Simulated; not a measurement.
# Infrared lines of NaCl

NaCl (space group Pm3̄m, No. 221), a = 3.369 Å. The modes were computed with LDA by linear response (a plane-wave cutoff of 420 eV and 8 × 8 × 8 k-points), at the computed lattice constants. Each line is drawn with a width of 4 cm⁻¹, chosen for the plot; the lines are those of transverse modes, and the longitudinal ones of polar modes lie higher.

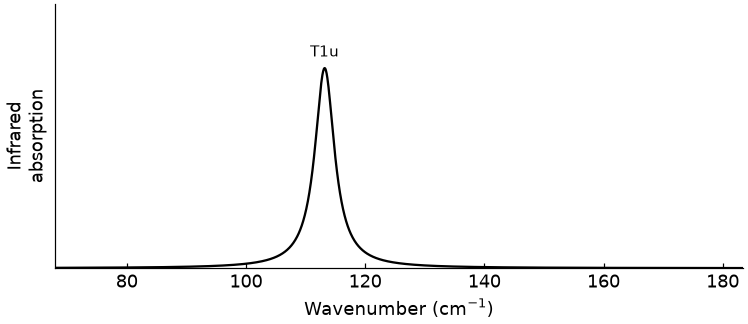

With two atoms in the primitive cell there are 3 optical modes. The two transverse ones lie at 113.2 cm⁻¹; the longitudinal one is lifted by its electric field. The vibrations raise the dielectric constant from 2.89 (electrons alone) to 12.69. By the Lyddane–Sachs–Teller relation the longitudinal partner of the single infrared mode then lies at 237 cm⁻¹.

NaCl normally takes another structure (Fm3̄m).

Measured cost: 20 s on 2 threads of Arm Neoverse N1, shared host (DFPT phonons, LDA, NaCl, 2 atoms, k-mesh 8×8×8, cutoff 420 eV).
